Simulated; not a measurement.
# Single-point calculation, with input and output: Al₆N₅ (charge +3)

The run: single-point calculation of Al₆N₅ (defect cell, 11 atoms in the cell, total charge +3). Method and program: DFT PBE, scalar-relativistic, plane waves, PAW, PAW set soft_1, no spin polarisation.

The structure derives from a Materials Project entry. Figures and captions count atoms from 1; the log counts them from 0 in places.

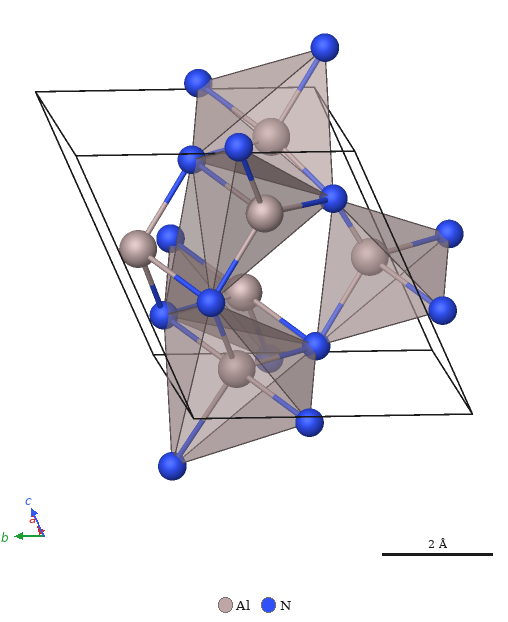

The input geometry (polyhedral view of the cell of the calculation, seen at an oblique angle; polyhedra are completed across the faces of the cell).

### Summary

```tsv
quantity	value
outcome	converged
electrons treated	40
free energy	−5175.0882 eV
Fermi energy	7.294 eV
gap on the k-point mesh	none (metallic)
pressure	40.89 GPa
largest force (length of the vector)	26.084 eV/Å
hardware	4 threads of Arm Neoverse V1, 24 GiB of memory available, shared host
wall time	18 s (CPU time 71 s)
peak memory	0.6 GiB
```

### Input
```yaml
crystal:
  lattice:
    - [1.6567491603, 2.8695737211, -4.1874629538]
    - [1.6567491603, -2.8695737211, -4.1874629538]
    - [-3.3134983206, 0.0, -4.1874629538]
  atoms:
    - { symbol: Al, position: [0.75, 0.0833333333, 0.4166666667] }
    - { symbol: Al, position: [0.4166666667, 0.75, 0.0833333333] }
    - { symbol: Al, position: [0.0833333333, 0.4166666667, 0.75] }
    - { symbol: Al, position: [0.9166666667, 0.5833333333, 0.25] }
    - { symbol: Al, position: [0.5833333333, 0.25, 0.9166666667] }
    - { symbol: Al, position: [0.25, 0.9166666667, 0.5833333333] }
    - { symbol: "N", position: [0.5833333333, 0.9166666667, 0.25] }
    - { symbol: "N", position: [0.25, 0.5833333333, 0.9166666667] }
    - { symbol: "N", position: [0.75, 0.4166666667, 0.0833333333] }
    - { symbol: "N", position: [0.5741604726, 0.1279638536, 0.6817672345] }
    - { symbol: "N", position: [0.0833333333, 0.75, 0.4166666667] }
total_charge: 3
basis:
  ecutwfc: 420
kpoints:
  mp_grid: { grid: [6, 6, 6] }
hamiltonian:
  xc: pbe
  pseudopotentials: { kind: paw, paw: { folder: soft_1 } }
scf:
  occupations: { method: gaussian, width: 0.05 }
output:
  forces: true
  stress: true
  eigenvalues: true
  write_density: true
  write_potential: true
  elf: true
  volumetric_format: npy
```

Launch command:
```bash
dft run input.yaml --threads 4 --pin off --max-ram 8192MiB --backend cpu --events-out ev --progress --plain --runs-dir out
```

### Output
```
Engine: dft, aarch64-unknown-linux-gnu
Pseudopotentials: kind: paw
Pseudopotential: Al, paw, valence charge 3, recommended cutoff 420 eV (normal), [file]
Pseudopotential: N, paw, valence charge 5, recommended cutoff 420 eV (normal), [file]
Functional definition: PBE
  parameter kappa = 0.804
  parameter beta = 0.06672455060314922
  exchange = pbe_x(kappa = kappa, mu = beta*pi^2/3)
  correlation = pbe_c(beta = beta)
Crystal: 11 atoms, lattice volume = 119.447 Å³
Basis set: ecut = 420 eV, 2323 PW (Γ), exchange–correlation on 72×72×72 points (8 copies of the dense FFT grid, shifted against one another)
Bands: 31, of which v1, the nominal top of the filled ones, is band 20 counted from 1 (19 counted from 0)
Symmetry: 1 space group operations
Space group: P1 (ITA 1), of the structure as read, at distance tolerance 4.9e-5 Å
k-points: 112 of 216 (time reversal used)
Non-local potential: Al, projectors of the file, l = 0: 2, l = 1: 2, l = 2: 1
Non-local potential: N, projectors of the file, l = 0: 2, l = 1: 2, l = 2: 1
PAW form: soft (Blöchl's): semilocal exchange-correlation on the pseudo side does not see the compensation charge
PAW one-centre angular grid: Al, 110 points (default); XC on 64 Gauss nodes
PAW one-centre angular grid: N, 110 points (default); XC on 64 Gauss nodes
Initial density: superposition of atomic densities (chi_scale 0.1, normalization cell, long waves kept (reshape's long-wave potential 0.05 eV rms))
Initial wavefunctions: pseudopotential atomic-orbital guess
Functional: x = pbe(κ = 0.804, μ = 0.2195149727645171), c = pbe(β = 0.06672455060314922)
SCF iter   1: F=—  HF=-5201.003480 eV  |F-HF|=—  |Δ(HF+E_count)|=         —  Δρ=2.34e-1  dr2=8.74e1  ethr=3.10e-3  ⟨swp⟩=6.3  Hψ=17282  notcnv=0  defer=102
preconditioner: auto → Resta (q_TF=auto, 2.274 Å⁻¹)  ε∞=3.2  [insulator: Δε(μ)=3.120 eV  Ē_g=14.547 eV  σ=0.050 eV  W_gap=1.00  n_scr=20 (ndim 8)  ℏωp=21.5 eV  f_vac=0.000  D(μ)=0.00/eV (n_scr^D=0)  ε∞_Penn≈3.2]
SCF iter   2: F=—  HF=-5175.908170 eV  |F-HF|=—  |Δ(HF+E_count)|=    2.51e1  Δρ=6.69e-2  dr2=2.65e0  ethr=3.10e-3  ⟨swp⟩=4.0  Hψ=10308  notcnv=0  defer=653
preconditioner: auto → Kerker (q_TF=auto, 2.274 Å⁻¹)  [metal: Δε(μ)=0.055 eV  Ē_g=11.742 eV  σ=0.050 eV  W_gap=0.49  n_scr=20 (ndim 8)  ℏωp=21.5 eV  f_vac=0.000  D(μ)=0.49/eV (n_scr^D=0)]
SCF iter   3: F=—  HF=-5175.339898 eV  |F-HF|=—  |Δ(HF+E_count)|=   5.68e-1  Δρ=3.37e-2  dr2=1.12e0  ethr=3.10e-3  ⟨swp⟩=3.3  Hψ=7211  notcnv=0  defer=597
SCF iter   4: F=—  HF=-5175.089179 eV  |F-HF|=—  |Δ(HF+E_count)|=   2.51e-1  Δρ=8.81e-3  dr2=6.36e-2  ethr=2.81e-3  ⟨swp⟩=2.3  Hψ=3580  notcnv=0  defer=597
SCF iter   5: F=—  HF=-5175.086539 eV  |F-HF|=—  |Δ(HF+E_count)|=   2.64e-3  Δρ=2.65e-3  dr2=1.14e-2  ethr=1.59e-4  ⟨swp⟩=2.8  Hψ=5682  notcnv=0  defer=597
SCF iter   6: F=—  HF=-5175.088042 eV  |F-HF|=—  |Δ(HF+E_count)|=   1.50e-3  Δρ=5.31e-4  dr2=5.73e-4  ethr=2.85e-5  ⟨swp⟩=2.0  Hψ=4520  notcnv=0  defer=597
SCF iter   7: F=—  HF=-5175.088171 eV  |F-HF|=—  |Δ(HF+E_count)|=   1.29e-4  Δρ=1.31e-4  dr2=3.19e-5  ethr=1.43e-6  ⟨swp⟩=3.0  Hψ=5512  notcnv=0  defer=597
SCF iter   8: F=—  HF=-5175.088155 eV  |F-HF|=—  |Δ(HF+E_count)|=   1.64e-5  Δρ=3.30e-5  dr2=2.04e-6  ethr=7.97e-8  ⟨swp⟩=2.9  Hψ=5732  notcnv=0  defer=597
SCF iter   9: F=—  HF=-5175.088155 eV  |F-HF|=—  |Δ(HF+E_count)|=   9.58e-9  Δρ=9.06e-6  dr2=1.69e-7  ethr=5.09e-9  ⟨swp⟩=2.4  Hψ=4895  notcnv=0  defer=597
SCF iter  10: F=-5175.088155 eV  HF=-5175.088155 eV  |F-HF|=3.33e-9  |Δ(HF+E_count)|=  9.28e-10  Δρ=2.49e-6  dr2=1.35e-8  ethr=2.50e-10  ⟨swp⟩=16.6  Hψ=27880  notcnv=0
SCF 1 converged in 10 iterations: F = -5175.088155 eV  dr2 = 1.35e-8
  greatest PAW one-centre occupation: 0.833 electrons in one spin orbital (limit 2), on the N atom at site 9 (counted from 0), in its partial waves of l = 0
```

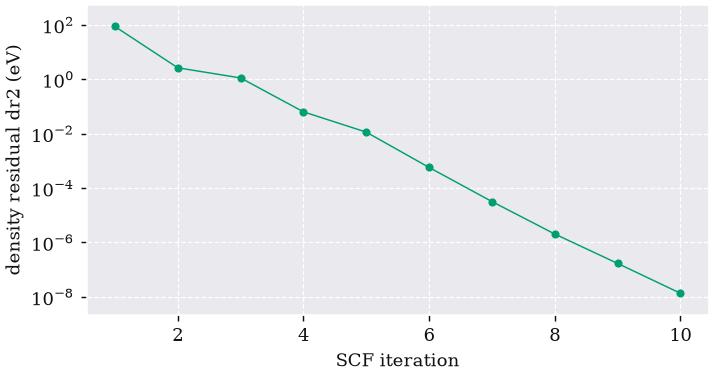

Convergence of the self-consistent field: density residual dr2 against the SCF iteration. The residual falls at every step.

```
SCF converged after 10 iterations
Free energy (F): -5175.088155 eV
Harris-Foulkes:  -5175.088155 eV  (|F-HF|=3.33e-9)
Internal energy: -5175.086475 eV  (E = F + TS)
E sigma→0 (E₀):  -5175.087315 eV
Entropy (-TS):   -0.001680 eV (-0.153 meV/atom)
Fermi energy:    7.293933 eV
--- Per-component energies (eV) ---
  E_band       = 68.395455
  E_kinetic    = 766.145408
  E_local      = -1195.502084  (includes V_loc(G=0)·N_el)
  E_nonlocal   = 230.087801
  E_hartree    = 457.359992
  E_xc         = -503.707818
  E_vxc        = -526.106380  (∫ρ·V_xc dr)
  E_paw        = -3455.571503  (= ΣΔE_a)
  E_vpaw       = -120.955071  (= ΣTr[D̂ρ^β])
  E_aug_tail   = 0.004213  (compensation charges beyond the density's cutoff)
  E_ewald      = -1473.902485
  E_smearing   = -0.001680  (= −TS)
  E_closure    = 0.000000  (closes the sum)
  E_deformation_potential = 51.297396  (in the stress; not in F)
  Σ components = -5175.088155   (vs F -5175.088155, Δ=0.00e0)
--- Forces (eV/Å), atoms counted from 1 ---
  atom   1  Al    19.84656188    11.43421982    12.47991182
  atom   2  Al     0.31569072     0.68305214    -0.60280584
  atom   3  Al     0.84768233    -0.13150419    -3.37733873
  atom   4  Al     1.90826038    -1.32130062     0.03799379
  atom   5  Al    -3.01038773    -1.37426537    -4.51447817
  atom   6  Al     0.09256867     2.44258526     1.71108017
  atom   7  N     -1.14673523    -0.62069361     0.07119941
  atom   8  N      0.31708729    -0.93640121    -1.10355826
  atom   9  N      0.83718716     1.42392007     0.07032285
  atom  10  N    -20.04213397   -11.81205009    -5.00471477
  atom  11  N      0.03420118     0.21242153     0.23236710
  max |Σ_I F_I| component: 2.06e-5 eV/Å
--- Stress (GPa, compression-positive) ---
       53.824711      17.171694      23.203460
       17.171649      34.122105       8.667374
       23.203453       8.667380      34.729223
  P = ⅓ Tr σ = 40.8920 GPa (408.920 kbar)
--- Band table (eV; the first three rows and the last of 112) ---
  k-point 0: bands = ["-8.0060", "-5.9805", "-5.8933", "-5.6205", "-5.1692", "1.9126", "2.0154", "2.2836", "2.3901", "2.8775", "2.9877", "3.3302", "4.3035", "4.6323", "4.7720", "5.5290", "6.3114", "6.4455", "6.9012", "7.3428", "7.5120", "10.6384", "11.5276", "12.2893", "13.5890", "14.2358", "14.6884", "15.3210", "16.2173", "16.5524", "16.6863"]
  k-point 1: bands = ["-7.8970", "-6.0825", "-6.0114", "-5.6129", "-5.1434", "1.7876", "1.9713", "2.1573", "2.4259", "2.9714", "3.2883", "3.6245", "4.1252", "4.7587", "4.9553", "5.4633", "6.3240", "6.5084", "6.6560", "7.2872", "7.4701", "10.4886", "11.5654", "12.2479", "13.7041", "14.0726", "14.9875", "15.4113", "15.8596", "16.0581", "16.6644"]
  k-point 2: bands = ["-7.5882", "-6.5319", "-6.0642", "-5.6166", "-5.0961", "1.6343", "1.8115", "2.2436", "2.3349", "3.2714", "3.7064", "3.8312", "4.2757", "4.7243", "5.3646", "5.6104", "5.8952", "6.3468", "6.7463", "7.0820", "7.3886", "10.2894", "11.6130", "12.2057", "13.7192", "13.8808", "14.9024", "15.3708", "15.5346", "16.0585", "16.5148"]
  k-point 111: bands = ["-7.0794", "-6.5654", "-6.0129", "-5.9073", "-5.7057", "1.2610", "2.3380", "2.3462", "3.0486", "3.1921", "3.5407", "3.7212", "5.0813", "5.2744", "5.4606", "5.6069", "5.6897", "5.8313", "6.2701", "6.5912", "8.2983", "10.2733", "11.1083", "11.7425", "13.2068", "13.7863", "15.0297", "15.4238", "15.7654", "16.2080", "16.3729"]
```

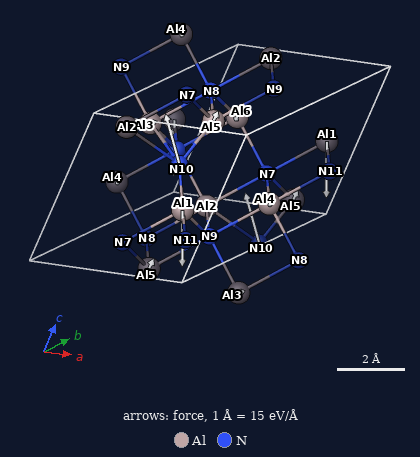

Forces on the atoms as white arrows (ball-and-stick view of the cell of the calculation, seen at an oblique angle; neighbours outside the cell are drawn fainter; atoms are numbered from 1 in the order of the input); the smallest are left out. The largest act on Al1 (26.08 eV/Å); N10 (23.80 eV/Å). The geometry is not a stationary point of this energy.

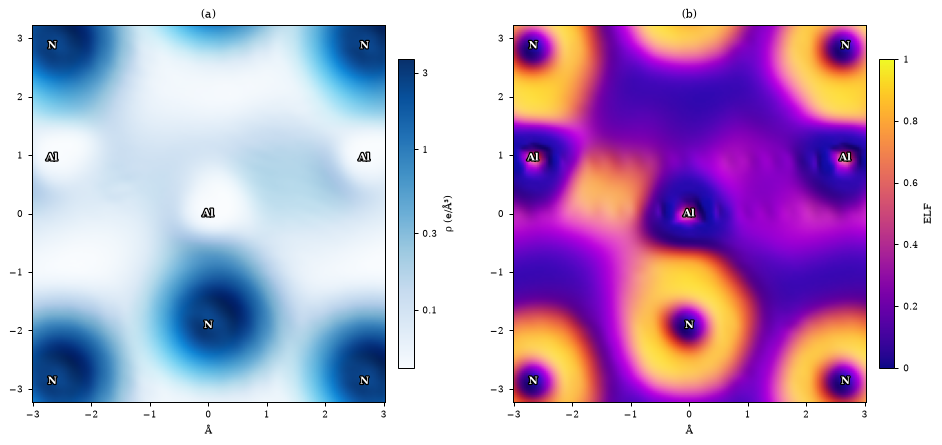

(a) valence pseudo-density; (b) ELF on the (101) plane of the calculation cell. Away from the nuclei the density in this plane falls to 0.04 e/Å³ at its lowest. The fields are those of the smooth PAW valence density.

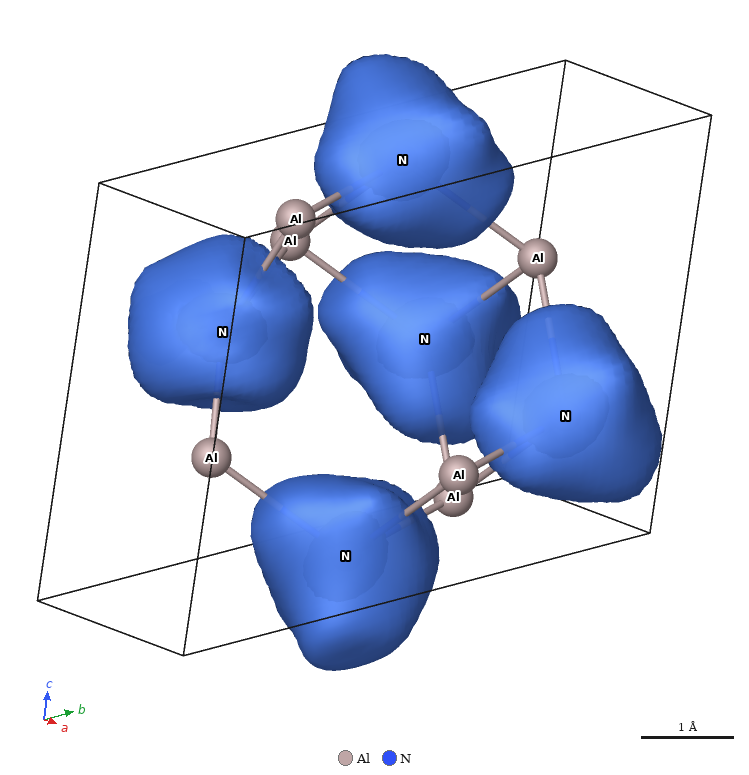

Isosurface of the ELF at 0.7 (blue), seen slightly off an axis. Core shells and regions of very low density are left out. Sticks mark near contacts. The outline is the calculation cell. Profiles from the grid: Al–N (1.38 Å): the ELF peaks at about 0.85 between the atoms (inside overlapping PAW spheres, so only a guide), which marks a shared but strongly polarised pair.
